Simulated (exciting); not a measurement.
**NaCl: the Cl L₂,₃ edge from the Bethe–Salpeter equation**

Wanted: the near-edge spectrum and the bound core excitons at the Cl L₂,₃ edge of NaCl.

Calculated with exciting sodium; X-ray absorption, core-level Bethe-Salpeter equation, exchange and statically screened direct term, Tamm-Dancoff, all-electron LAPW+lo PBEsol.

The database entry behind the starting cell differs from later determinations by our own check (an axis about 0.4 % short against later determinations), so it need not match the best structure at ambient conditions.

### 1. The starting structure

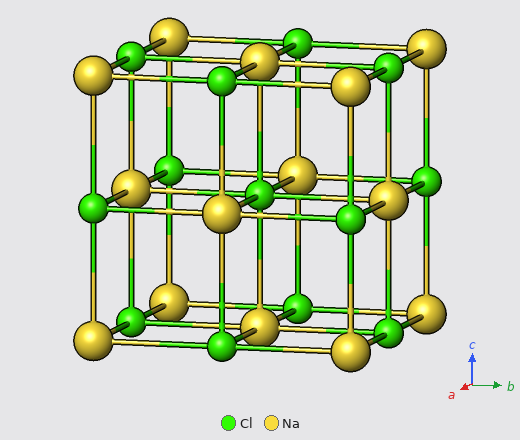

The starting structure, seen slightly off an axis (chlorine green, sodium yellow). This picture shows the conventional cell, with its axes. Some periodic images of atoms are drawn too.

Structure file:

```cif
data_structure
_symmetry_space_group_name_H-M 'Fm-3m'
_symmetry_Int_Tables_number 225
_cell_length_a 5.6200
_cell_length_b 5.6200
_cell_length_c 5.6200
_cell_angle_alpha 90.000
_cell_angle_beta 90.000
_cell_angle_gamma 90.000
_cell_volume 177.50
loop_
_atom_site_label
_atom_site_type_symbol
_atom_site_symmetry_multiplicity
_atom_site_Wyckoff_symbol
_atom_site_fract_x
_atom_site_fract_y
_atom_site_fract_z
_atom_site_occupancy
Cl1 Cl 4 b 0.50000 0.00000 0.00000 1
Na1 Na 4 a 0.00000 0.00000 0.00000 1
```

Differences between curves are given as r.m.s. difference over r.m.s. height.

### 2. The self-consistent potential

The species files are the program's own, with muffin-tin radii set in the input.

File input.xml:

```
<input>
  <title>NaCl</title>
  <structure speciespath="." autormt="false" epslat="1.0e-5">
    <crystal>
      <basevect>0.0000000000 5.3101304092 5.3101304092</basevect>
      <basevect>5.3101304092 0.0000000000 5.3101304092</basevect>
      <basevect>5.3101304092 5.3101304092 0.0000000000</basevect>
    </crystal>
    <species speciesfile="Cl.xml" rmt="2.300">
      <atom coord="0.5000000000 0.5000000000 0.5000000000"/>
    </species>
    <species speciesfile="Na.xml" rmt="2.300">
      <atom coord="0.0000000000 0.0000000000 0.0000000000"/>
    </species>
  </structure>
  <groundstate do="fromscratch" xctype="GGA_PBE_SOL" ngridk="4 4 4" rgkmax="7" gmaxvr="14" nempty="8" swidth="0.001" maxscl="100" epsengy="1e-5"/>
</input>
```

Run with:

```console
OMP_NUM_THREADS=1 mpirun -n 4 exciting
```

What it wrote:

```text
EXCITING SODIUM started
********************************************************************************
* Ground-state run starting from atomic densities                              *
********************************************************************************
+ Starting initialization                                                      +
 Lattice vectors (cartesian) :
      0.0000000000      5.3101304092      5.3101304092
      5.3101304092      0.0000000000      5.3101304092
      5.3101304092      5.3101304092      0.0000000000
 Reciprocal lattice vectors (cartesian) :
     -0.5916225048      0.5916225048      0.5916225048
      0.5916225048     -0.5916225048      0.5916225048
      0.5916225048      0.5916225048     -0.5916225048
 Unit cell volume                           :     299.4646447269
 Brillouin zone volume                      :       0.8283121825
 Species :    1 (Cl)
     parameters loaded from                 :    Cl.xml
     name                                   :    chlorine
     nuclear charge                         :     -17.00000000
     electronic charge                      :      17.00000000
     atomic mass                            :   64626.31859000
     muffin-tin radius                      :       2.30000000
     # of radial points in muffin-tin       :     300
     atomic positions (lattice) :
       1 :   0.00000000  0.00000000  0.00000000
 Species :    2 (Na)
     parameters loaded from                 :    Na.xml
     name                                   :    sodium
     nuclear charge                         :     -11.00000000
     electronic charge                      :      11.00000000
     atomic mass                            :   41907.78700000
     muffin-tin radius                      :       2.30000000
     # of radial points in muffin-tin       :     300
     atomic positions (lattice) :
       1 :   0.50000000  0.50000000  0.50000000
 Total number of atoms per unit cell        :       2
 Spin treatment                             :    spin-unpolarised
 Number of Bravais lattice symmetries       :      48
 Number of crystal symmetries               :      48
 k-point grid                               :       4    4    4
 Total number of k-points                   :       8
 k-point set is reduced with crystal symmetries
 R^MT_min * |G+k|_max (rgkmax)              :       7.00000000
 Species with R^MT_min                      :       1 (Cl)
 Maximum |G+k| for APW functions            :       3.04347826
 Maximum |G| for potential and density      :      14.00000000
 G-vector grid sizes                        :      36    36    36
 Total number of G-vectors                  :   13803
 Maximum angular momentum used for
     APW functions                          :       8
     computing H and O matrix elements      :       8
     potential and density                  :       8
     inner part of muffin-tin               :       2
 Total nuclear charge                       :     -28.00000000
 Total electronic charge                    :      28.00000000
 Total core charge                          :      12.00000000
 Total valence charge                       :      16.00000000
 Number of empty states                     :       8
 Total number of valence states             :      17
 Maximum Hamiltonian size                   :     162
 Maximum number of plane-waves              :     150
 Total number of local-orbitals             :      12
 Exchange-correlation type                  :      22
     PBEsol, Phys. Rev. Lett. 100, 136406 (2008)
     Generalised gradient approximation (GGA)
 Smearing scheme                            :    Gaussian
 Smearing width                             :       0.00100000
 Using multisecant Broyden potential mixing
+ Ending initialization                                                        +
********************************************************************************
* Groundstate module started                                                   *
********************************************************************************
 Output level for this task is set to normal
+ Self-consistent loop started                                                 +
 Density and potential initialised from atomic data
+ SCF iteration number :    1                                                  +
 Total energy                               :      -624.49678872
 _______________________________________________________________
 Fermi energy                               :         0.01955488
 Kinetic energy                             :       624.55374545
 Coulomb energy                             :     -1207.46170904
 Exchange energy                            :       -40.35208668
 Correlation energy                         :        -1.23673844
 DOS at Fermi energy (states/Ha/cell)       :         0.00000000
 Electron charges :
     core                                   :        12.00000000
     core leakage                           :         0.00000741
     valence                                :        16.00000000
     interstitial                           :         1.84707416
     charge in muffin-tin spheres :
                  atom     1    Cl          :        16.09196664
                  atom     2    Na          :        10.06095919
     total charge in muffin-tins            :        26.15292584
     total charge                           :        28.00000000
 Estimated fundamental gap                  :         0.20430323
        valence-band maximum at    1      0.0000  0.0000  0.0000
     conduction-band minimum at    1      0.0000  0.0000  0.0000
[... further iterations ...]
| Convergence targets achieved. Performing final SCF iteration                 +
 Total energy                               :      -622.99403137
 _______________________________________________________________
 Fermi energy                               :         0.04068949
 Kinetic energy                             :       625.22004689
 Coulomb energy                             :     -1206.70854307
 Exchange energy                            :       -40.26954771
 Correlation energy                         :        -1.23598748
 DOS at Fermi energy (states/Ha/cell)       :         0.00000000
 Electron charges :
     core                                   :        12.00000000
     core leakage                           :         0.00000752
     valence                                :        16.00000000
     interstitial                           :         1.96916064
     charge in muffin-tin spheres :
                  atom     1    Cl          :        15.94750339
                  atom     2    Na          :        10.08333598
     total charge in muffin-tins            :        26.03083936
     total charge                           :        28.00000000
 Estimated fundamental gap                  :         0.18436633
        valence-band maximum at    1      0.0000  0.0000  0.0000
     conduction-band minimum at    1      0.0000  0.0000  0.0000
+ Self-consistent loop stopped                                                 +
 STATE.OUT is written
********************************************************************************
* Groundstate module stopped                                                   *
********************************************************************************
 Total time spent (seconds)                 :        11.71
- CAUTION! Warnings have been written in file WARNING.OUT !                    -
| EXCITING SODIUM stopped                                                      =
```

It took 14 s on 4 MPI ranks of Arm Neoverse V1, shared host.

The warnings file holds hints only, no warning.

The mesh shows a gap of 5.02 eV. Core levels (Dirac, from the valence top):

```
atom  level  energy (eV)
  Cl  1s1/2      -2737.4
  Cl  2s1/2       -243.1
  Cl  2p1/2       -183.4
  Cl  2p3/2       -181.7
  Na  1s1/2      -1022.9
```

### 3. A richer basis for the empty states

Each species file gets more local orbitals, built from u and its energy derivative at 0.15 Ha and u at 0.9 Ha.

input.xml is that of step 2.

File SPECIES.xml, added lines:

```
<lo l="L">  <!-- L = 0, 1, 2 -->
  <wf matchingOrder="0" trialEnergy="0.1500" searchE="false"/>
  <wf matchingOrder="1" trialEnergy="0.1500" searchE="false"/>
  <wf matchingOrder="0" trialEnergy="0.9000" searchE="false"/>
</lo>
```

Run with:

```console
OMP_NUM_THREADS=1 mpirun -n 4 exciting
```

What it wrote:

```text
EXCITING SODIUM started
********************************************************************************
* Ground-state run starting from atomic densities                              *
********************************************************************************
+ Starting initialization                                                      +
[... lattice and species ...]
 Spin treatment                             :    spin-unpolarised
 Number of Bravais lattice symmetries       :      48
[...]
+ Self-consistent loop stopped                                                 +
 STATE.OUT is written
********************************************************************************
* Groundstate module stopped                                                   *
********************************************************************************
 Total time spent (seconds)                 :        10.81
- CAUTION! Warnings have been written in file WARNING.OUT !                    -
| EXCITING SODIUM stopped                                                      =
[key lines of the parts left out:]
Total energy                               :      -622.99458003
Fermi energy                               :         0.04095949
```

Wall time 12 s (4 MPI ranks).

Against the first ground state the total energy moves by -7 meV an atom and the gap by -0.04 eV.

[end of part 1 of 3]

[Banner, clock and machine lines of the logs are left out without a mark of their own.]

[Logs are printed without paths, hosts, clocks, repeated set-up lines and the standing remarks that a program may print on its own settings, such as how far it seeks lower states.]

[Hosts, paths, dates, database ids (printed as entryN), source tags and the programs' standing remarks are cut or masked in the printed files.]
